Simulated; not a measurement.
**Where Mg_Si puts its levels in the gap of SiC (P6_3mc)**

Aim: at which Fermi levels does Mg_Si in SiC (P6_3mc) change its charge? The model is a cell of 108 host atoms with 1 Si taken out and 1 Mg put in.

Main program and level: unnamed code; place-levels on r2SCAN runs: charge-transition levels and formation energies with image-charge correction and potential alignment at the atomic sites; PAW set soft_1.

The experiments to compare with:

For SiC, 6H (bulk crystal, literature), “Charge spill-out and work function of few-layer graphene on SiC(0001)” (2018, arxiv:1806.04908) quotes earlier work: band gap (indirect gap, experimental literature value) 3.03 eV [Literature value cited in passing in the theory part; temperature and measurement method …].

**1. The starting structure**

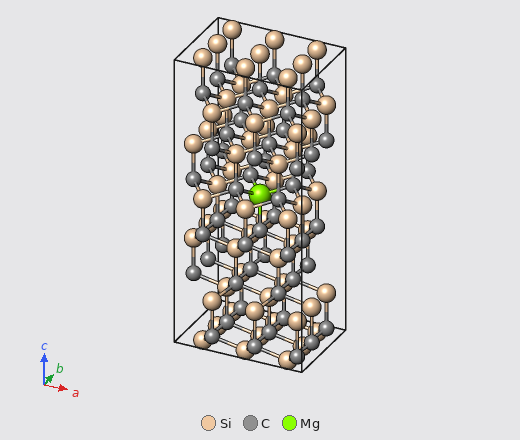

Start, viewed slightly off an axis; silicon light orange, carbon grey, magnesium green. Some periodic images of atoms are drawn too.

The cell holds 108 atoms: 53 Si, 54 C and 1 Mg. Its edges and angles: a = 9.236 Å, b = 9.236 Å, c = 15.108 Å, α = 90.0°, β = 90.0°, γ = 120.0°. It derives from SiC (space group P6_3mc). Nearest the centre at fractional (0.667, 0.667, 0.500): Mg101 at 0.00 Å, C71 at 1.89 Å, C107 at 1.89 Å, C59 at 1.89 Å, C104 at 1.89 Å, Si77 at 3.08 Å, Si53 at 3.08 Å, Si5 at 3.08 Å.

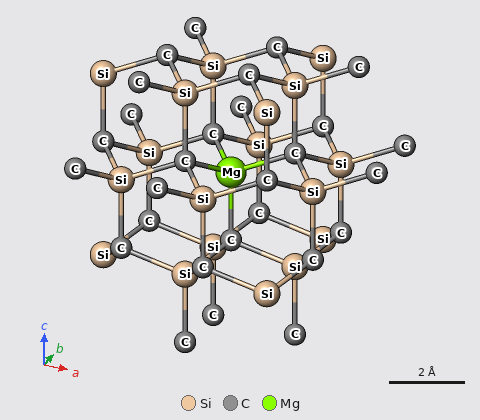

The atoms within 5 Å of the centre.

Known beforehand: the electronic dielectric constant, (7.09, 7.09, 7.35), and the static one, (10.43, 10.43, 10.95), computed on the host (DFPT, PBEsol, on the r2SCAN cell), and a cell off the functional's own equilibrium shifts the ionic part.

The cell's shortest repeat is 9.2 Å.

**2. The runs of each charge state**

Levels follow from differences of total energies between charge states, each relaxed by itself.

Random displacements of about 0.05 Å break the site symmetry at the start, so that the relaxation can reach a distorted minimum if there is one. Forces are taken at one point at (¼, ¼, ¼). The cell holds 2 electrons more than the neutral one, with a uniform background that keeps it neutral on the whole.

The sampling was tested on the host first: at the k-points planned (1x1x1 shifted 0.25 0.25 0.25) its energy lies -0.041 eV an atom from the dense-mesh value, a large miss, so this sampling is coarse for the host.

One of the inputs; charge, spin and start change from state to state.

qm2.relax/input.yaml

```yaml
crystal:
  lattice:
    - [3.07866498, 0.0, 0.0]
    - [-1.53933249, 2.66620208, 0.0]
    - [0.0, 0.0, 15.1078644]
  atoms:
    - { symbol: Si, position: [0.33333333, 0.66666667, 0.8329854] }
    - { symbol: Si, position: [0.66666667, 0.33333333, 0.3329854] }
    - { symbol: Si, position: [0.66666667, 0.33333333, 0.66650102] }
    - { symbol: Si, position: [0.33333333, 0.66666667, 0.16650102] }
    - { symbol: Si, position: [0.0, 0.0, 0.49972248] }
    - { symbol: Si, position: [0.0, 0.0, 0.99972248] }
    - { symbol: C, position: [0.0, 0.0, 0.87436694] }
    - { symbol: C, position: [0.0, 0.0, 0.37436694] }
    - { symbol: C, position: [0.33333333, 0.66666667, 0.70799668] }
    - { symbol: C, position: [0.66666667, 0.33333333, 0.20799668] }
    - { symbol: C, position: [0.66666667, 0.33333333, 0.54152848] }
    - { symbol: C, position: [0.33333333, 0.66666667, 0.04152848] }
  supercell: [3, 3, 1]
  defects: [{ substitution: { at: 100, symbol: Mg } }]
total_charge: -2
basis:
  ecutwfc: 500
  xc_grid: 2
hamiltonian:
  xc: r2scan
  pseudopotentials: { kind: paw, paw: { folder: soft_1 } }
kpoints:
  mp_grid: { grid: [1, 1, 1], shift: [0.25, 0.25, 0.25] }
scf:
  occupations: { method: fixed }
  max_iter: 80
output:
  forces: true
  charged_corrections:
    epsilon: [7.09, 7.09, 7.35]
    static_epsilon: [10.43, 10.43, 10.95]
relax:
  f_tol: 0.02
  max_steps: 80
  random_displacement: { amplitude: 0.05, seed: 2738 }
checkpoint:
  write: "../qm2.relax.run"
  compress: false
  write_wavefunctions: true
  write_every: 100000
```

Command:

```console
$ dft run input.yaml --threads 4 --pin off --max-ram 15073MiB --backend cpu --events-out ev --progress --plain --runs-dir out
```

The relaxed structure is kept and the sampling changed to a 2×2×2 shifted mesh.

The run of this state that the levels use, under r2SCAN:

qm2.point/input.yaml

```yaml
crystal:
  checkpoint: "../qm2.relax.run"
  host: checkpoint
total_charge: -2
basis:
  ecutwfc: 500
  xc_grid: 2
hamiltonian:
  xc: r2scan
  pseudopotentials: { kind: paw, paw: { folder: soft_1 } }
kpoints:
  mp_grid: { grid: [2, 2, 2], shift: [0.5, 0.5, 0.5] }
scf:
  occupations: { method: fermi_dirac, width: 0.01 }
  max_iter: 80
output:
  forces: true
  eigenvalues: true
  charged_corrections:
    epsilon: [7.09, 7.09, 7.35]
    static_epsilon: [10.43, 10.43, 10.95]
    defect_position: [0.666667, 0.666667, 0.499722]
  eigenstates: { localisation: true }
  populations: true
checkpoint:
  read: "../qm2.relax.run"
  write: "../qm2.point.run"
  compress: false
  write_wavefunctions: false
  write_every: 100000
```

Relaxations under r2SCAN at one point at (¼, ¼, ¼); times on 4 threads of Intel Xeon Platinum 8259CL at 2.50GHz (Skylake/Cascade Lake), shared host:

| charge | moment (μB) | occupations | outcome | steps | largest displacement against the far atoms (Å) | time |
| --- | --- | --- | --- | --- | --- | --- |
| −2 | 0 | fixed | converged | 6 | 0.19 | 3.5 min |
| −1 | 1 | fixed | converged | 6 | 0.24 | 8.9 min |
| 0 | 0 | fixed | not converged | 3 | - | 5.4 min |
| 0 | 0 | fermi-dirac | converged | 7 | 0.27 | 6 min |
| 0 | 2 | fixed | converged | 6 | 0.23 | 9.1 min |
| +1 | 1 | fixed | converged | 7 | 0.24 | 9.2 min |
| +1 | 3 | fixed | converged | 6 | 0.22 | 7.5 min |

Single points under r2SCAN at a 2×2×2 shifted mesh; times on 4 threads of Intel Xeon Platinum 8259CL at 2.50GHz (Skylake/Cascade Lake), shared host:

| charge | moment (μB) | occupations | outcome | time |
| --- | --- | --- | --- | --- |
| −2 | 0 | fermi-dirac | converged | 3 min |
| −1 | 1 | fermi-dirac | converged | 9.8 min |
| 0 | 0 | fermi-dirac | converged | 4 min |
| 0 | 2 | fermi-dirac | converged | 9.3 min |
| +1 | 1 | fermi-dirac | converged | 8 min |
| +1 | 3 | fermi-dirac | converged | 8.5 min |

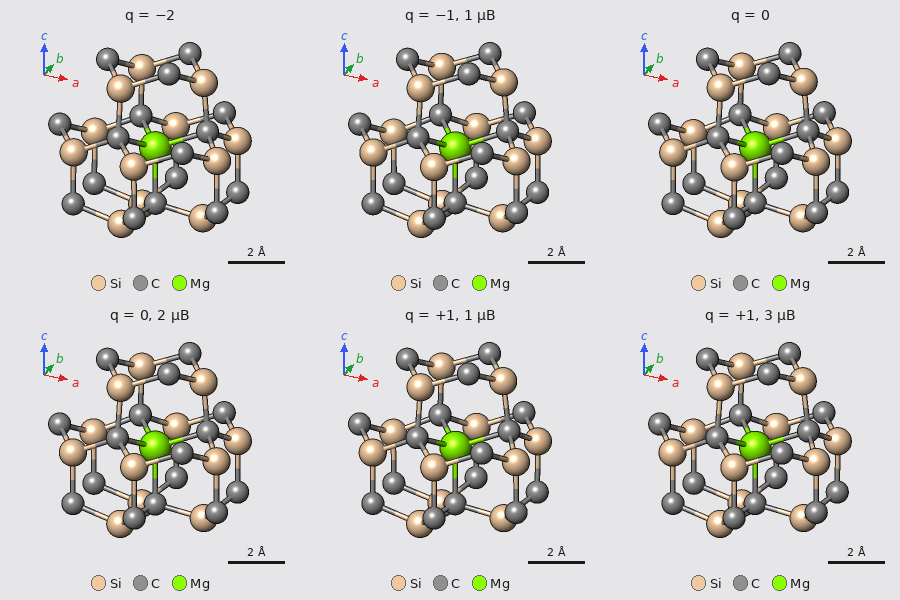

The structures near the centre after relaxation with r2SCAN, by charge.

Distances (Å) from Mg101 to the nearest atoms after relaxation with r2SCAN:

| charge | moment (μB) | 1. | 2. | 3. | 4. | 5. | 6. |
| --- | --- | --- | --- | --- | --- | --- | --- |
| −2 | 0 | C 2.05 | C 2.06 | C 2.06 | C 2.07 | Si 3.07 | Si 3.07 |
| −1 | 1 | C 2.05 | C 2.06 | C 2.06 | C 2.13 | Si 3.06 | Si 3.06 |
| 0 | 0 | C 2.06 | C 2.07 | C 2.08 | C 2.16 | Si 3.06 | Si 3.06 |
| 0 | 2 | C 2.06 | C 2.07 | C 2.11 | C 2.13 | Si 3.07 | Si 3.08 |
| +1 | 1 | C 2.09 | C 2.11 | C 2.12 | C 2.12 | Si 3.07 | Si 3.08 |
| +1 | 3 | C 2.10 | C 2.10 | C 2.11 | C 2.11 | Si 3.08 | Si 3.09 |

**3. Levels against the band edges, r2SCAN**

A charged cell interacts with its images and the background, and its potential has another zero than the host's. place-levels removes the first by a point-charge model, screened by the static dielectric constant since the ions have relaxed around the charge, and the second by comparing potentials at atoms far from the defect.

The host is a run of the defect-free crystal in the same cutoffs, grids and k-points, so that basis and sampling errors cancel in part in the differences. The host is run in a cell of 12 atoms on a matching mesh. Its band edges are searched through the zone by a band path, so the gap is smaller than, or equal to, that on the mesh. Chemical potentials are energies per atom of Si (diamond) and Mg (hcp), run with the same functional and cutoff.

levels.point.yaml

```yaml
host:
  run: host.point.run
states: [qm2.point.run, qm1_M1.point.run, q0.point.run, q0_M2.point.run, qp1_M1.point.run, qp1_M3.point.run]
geometry_from:
  qm2.point.run: qm2.relax.run
  qm1_M1.point.run: qm1_M1.relax.run
  q0.point.run: q0.relax_smeared.run
  q0_M2.point.run: q0_M2.relax.run
  qp1_M1.point.run: qp1_M1.relax.run
  qp1_M3.point.run: qp1_M3.relax.run
  host.point.run: host.relax.run
chemical_potentials:
  Si:
    energy: -639.06578
    dataset: <sha256 of the dataset>
  Mg:
    energy: -1926.407918
    dataset: "<sha256 of the dataset>"
epsilon: [7.09, 7.09, 7.35]
static_epsilon: [10.43, 10.43, 10.95]
vertical:
  - { from: qm2.point.run, to: qm2.point_neutral.run }
  - { from: qm1_M1.point.run, to: qm1_M1.point_neutral.run }
  - { from: qp1_M1.point.run, to: qp1_M1.point_neutral.run }
  - { from: qp1_M3.point.run, to: qp1_M3.point_neutral.run }
```

Command:

```console
$ dft place-levels levels.point.yaml -- --threads 4 --pin off --max-ram 15073MiB
```

Numbers of over 12 decimals in the logs are rounded to 6 here.

Log:

```text
[... repeated set-up lines and file paths are left out, and long positions are rounded to six places ...]
(+1/0) 0.000 eV above the valence edge (-0.042 eV without the band-filling correction), 2.368 eV under the conduction edge
(0/-1) 0.554 eV above the valence edge, 1.815 eV under the conduction edge
(-1/-2) 1.045 eV above the valence edge, 1.324 eV under the conduction edge
formation energy of charge +1: +4.519 eV with the Fermi level at the valence edge
formation energy of charge 0: +4.519 eV with the Fermi level at the valence edge
formation energy of charge -1: +5.073 eV with the Fermi level at the valence edge
formation energy of charge -2: +6.118 eV with the Fermi level at the valence edge
vertical -2 to 0: no energy, since no alignment is typed
  the change from vertical[0].from (qm2.point.run) to vertical[0].to (qm2.point_neutral.run): by its potential at epsilon [7.09, 7.09, 7.35] it stands at 0.597 0.737 0.536, with an rms radius of about 3.5 Å (1.9 1.9 2.3 Å across the planes of the cell's [...]
vertical -1 to 0: no energy, since no alignment is typed
  the change from vertical[1].from (qm1_M1.point.run) to vertical[1].to (qm1_M1.point_neutral.run): by its spins about the atoms it stands at 0.565 0.771 0.547, with an rms radius of about 2.9 Å (1.9 1.8 1.3 Å across the planes of the cell's vectors); [...]
vertical +1 to 0: no energy, since no alignment is typed
  the change from vertical[2].from (qp1_M1.point.run) to vertical[2].to (qp1_M1.point_neutral.run): by its potential at epsilon [7.09, 7.09, 7.35] it stands at 0.619 0.730 0.466, with an rms radius of about 2.9 Å (1.2 1.1 2.3 Å across the planes of the cell's [...]
vertical +1 to 0: no energy, since no alignment is typed
[...]
of states[3] (q0_M2.point.run): stability_check_not_made
  of states[1] (qm1_M1.point.run): it parts from the run at its places by a charge that spreads by about 1.9 Å along one vector (1.4 Å or more is wide), by the spins about the atoms, where the cell does not tell a trapped carrier from a band state. [...]
  of states[0] (qm2.point.run): it parts from the run at its places by a charge that spreads by about 1.9 Å along one vector (1.4 Å or more is wide), by its potential at epsilon [7.09, 7.09, 7.35], taken for that of held ions (one typed too small widens it), [...]
  of states[4] (qp1_M1.point.run): the host's ions (past the first shell or, of a walk that freed a part, those that it held) aren't shown at rest: they stand up to 0.041 Å off their sites, 1.40 of a continuum's relaxation, the totals under the two constants [...]
  of vertical[0].from (qm2.point.run): it parts from the run at its places by a charge that spreads by about 1.9 Å along one vector (1.4 Å or more is wide), by its potential at epsilon [7.09, 7.09, 7.35], taken for that of held ions (one typed too small [...]
  vertical[0].to (qm2.point_neutral.run): levels filled in part (TS 0.011 eV): its energy is of no whole electron's
  vertical[1].from (qm1_M1.point.run): levels filled in part (TS 0.006 eV): its energy is of no whole electron's
  of vertical[1].from (qm1_M1.point.run): stability_check_not_made; [...]
  vertical[1].to (qm1_M1.point_neutral.run): levels filled in part (TS 0.008 eV): its energy is of no whole electron's
  of vertical[2].from (qp1_M1.point.run): stability_check_not_made
  vertical[2].to (qp1_M1.point_neutral.run): levels filled in part (TS 0.010 eV): its energy is of no whole electron's
  vertical[3].from (qp1_M3.point.run): levels filled in part (TS 0.003 eV): its energy is of no whole electron's
  of vertical[3].from (qp1_M3.point.run): its moments are held at its close (magnetization.spin_locking), by a field of 0.009 eV a Bohr magneton, and its energy and levels are of the state that this holds: a run that lets them go can end lower; [...]
  vertical[3].to (qp1_M3.point_neutral.run): levels filled in part (TS 0.010 eV): its energy is of no whole electron's
```

It took 1.5 s on 4 threads of Intel Xeon Platinum 8259CL at 2.50GHz (Skylake/Cascade Lake), shared host.

Levels between the charges placed, in eV above the valence top:

|  | gap (eV) | (+1/0) | (0/−1) | (−1/−2) |
| --- | --- | --- | --- | --- |
| r2SCAN | 2.37 | 0.00 | 0.55 | 1.04 |

Corrections by state:

| charge | moment (μB) | image terms and alignment (eV) | band filling (eV) | ε used | over the lowest of its charge, as the program ranks them, band filling apart (eV) |
| --- | --- | --- | --- | --- | --- |
| +1 | 3.0 | 0.091 | -0.042 | principal values (10.43, 10.43, 10.95) | 0.000 |
| 0 | 2.0 | 0.000 | - | - | 0.000 |
| −1 | 1.0 | 0.177 | - | principal values (10.43, 10.43, 10.95) | 0.000 |
| −2 | 0.0 | 0.665 | - | principal values (10.43, 10.43, 10.95) | 0.000 |
| +1 | 1.0 | 0.097 | - | principal values (10.43, 10.43, 10.95) | 0.053 |
| 0 | 0.0 | 0.000 | - | - | 0.222 |

The charged structures listed were also run neutral, and place-levels reads from each pair, by the potential or the spins, how wide the charge is by which they differ; that can be the carrier of either run.

| charge | rms radius (Å) | spread where it is widest against the cell (Å) | wide from (Å) | reading |
| --- | --- | --- | --- | --- |
| +1 | 3.0 | 2.61 | 2.62 | narrow |
| −1 | 2.9 | 1.86 | 1.39 | wide |
| −2 | 3.5 | 1.87 | 1.39 | wide |

The neutral runs of these pairs need not share the spin of the lowest neutral state, and very wide values only mean spread over the cell.

From the program's caveats on the states, each cut to its opening words:

- charge +1 (3 μB): a band-filling correction moves a carrier to the host's band edge, which changes its energy by -0.042 eV
- charge +1 (3 μB): its moments are held at its close (magnetization.spin_locking), by a field of 0.009 eV a Bohr magneton, and its energy and levels are of the state that this [...]
- charge +1 (3 μB), 0 (2 μB), −1 (1 μB), +1 (1 μB): flagged: stability check not made
- charge −1 (1 μB): it parts from the run at its places by a charge that spreads by about 1.9 Å along one vector (1.4 Å or more is wide), by the spins about the atoms, where the [...]
- charge −1 (1 μB): the host's ions (past the first shell or, of a walk that freed a part, those that it held) aren't shown at rest: they stand up to 0.039 Å off their sites, 0.55 [...]
- charge −2: it parts from the run at its places by a charge that spreads by about 1.9 Å along one vector (1.4 Å or more is wide), by its potential at epsilon [7.09, 7.09, [...]
- charge +1 (1 μB): the host's ions (past the first shell or, of a walk that freed a part, those that it held) aren't shown at rest: they stand up to 0.041 Å off their sites, 1.40 [...]

Chemical potentials of the elements' reference phases, run alike. Formation energy by charge state (elemental references; gap 2.37 eV):

| charge | at valence top (eV) | at conduction bottom (eV) | correction included (eV) |
| --- | --- | --- | --- |
| +1 | 4.52 | 6.89 | 0.05 |
| 0 | 4.52 | 4.52 | 0.00 |
| −1 | 5.07 | 2.70 | 0.18 |
| −2 | 6.12 | 1.38 | 0.67 |

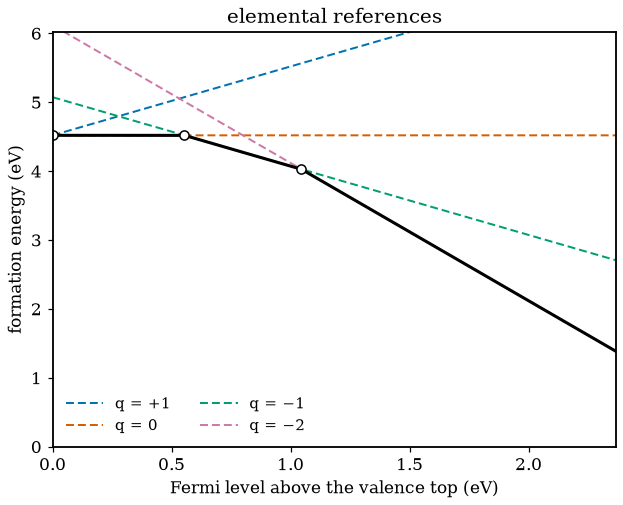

Formation energy against Fermi level; the thick line follows the lowest charge state and circles mark the transition levels.

Charge transition levels, in eV, zero at the valence-band top of the host:

|  | conduction bottom | valence top |
| --- | --- | --- |
| Mg_Si | 2.37 | 0.00 |

|  | level | energy (eV) |
| --- | --- | --- |
| Mg_Si | (+1/0) | 0.00 |
| Mg_Si | (0/−1) | 0.55 |
| Mg_Si | (−1/−2) | 1.04 |

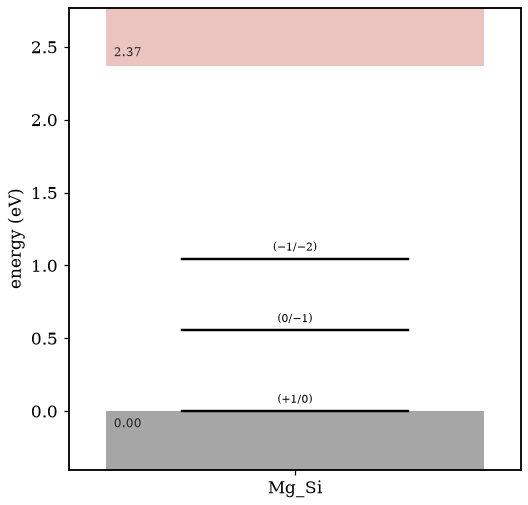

Charge transition levels. Shaded: valence and conduction bands.

**4. Results**

| Quantity | Value |
| --- | --- |
| gap of the host | 2.37 eV (r2SCAN) |
| level (plus 1/0) | 0.00 eV above the valence top (-0.04 eV above the valence top without the band-filling term) |
| level (0/minus 1) | 0.55 eV above the valence top |
| level (minus 1/minus 2) | 1.04 eV above the valence top |
| lowest of the charges placed, just above the valence top (0.02 eV) | 0 |
| lowest of the charges placed, just below the conduction bottom (0.02 eV) | −2 |
| lowest formation energy at mid-gap of the charges run, elemental references | 3.75 eV |

Of the charges placed (−2, −1, 0 and +1), the lowest changes at 0.55 eV (0/−1) and 1.04 eV (−1/−2) above the valence top, in a gap of 2.37 eV. Charges below −2 were not placed, so these runs say nothing of levels that involve them. States placed: +1 at 3 μB and 1 μB; 0 at 2 μB and 0 μB; −1 at 1 μB; −2 at 0 μB. Other spin states or structures, where not listed, weren't placed. The program finds carriers beyond a band edge of the host and adds a band-filling term at charge +1 (-0.04 eV); steps to such a charge show no bound level, and a defect level inside a band would be read the same way. Mg is taken at its element; compounds, which aren't counted here, bound the chemical potentials and would shift these formation energies. Limits: r2SCAN makes the gap too small and tends to spread out bound carriers; force components of up to 0.54 eV/Å remain in a run at the final settings.

Calculation against experiment:

| quantity | measured | r2SCAN |
| --- | --- | --- |
| band gap (least gap of the host) (eV) | 3.03 | 2.37 (-0.66 eV) |

Measured values from arxiv:1806.04908 (2018).

Verdict: The band gap is off by -0.66 eV: a clear miss. Local and semilocal functionals usually give gaps below the measured ones. Zero-point and thermal motion shift the measured gap.

[Logs are printed without paths, hosts, clocks, repeated set-up lines and the standing remarks that a program may print on its own settings, such as how far it seeks lower states.]

[Hosts, paths, dates, database ids (printed as entryN), source tags and the programs' standing remarks are cut or masked in the printed files.]

[Where a table of states has a column of steps, it counts the stored structures, which are thinned; the runs took as many ionic steps or more.]

[A defect's name tells the site on which it was built; relaxed atoms can leave that site.]

[For some hosts the program warned that the k-mesh of the response run may be too coarse for force constants and the static dielectric constant; such warnings are not shown here.]
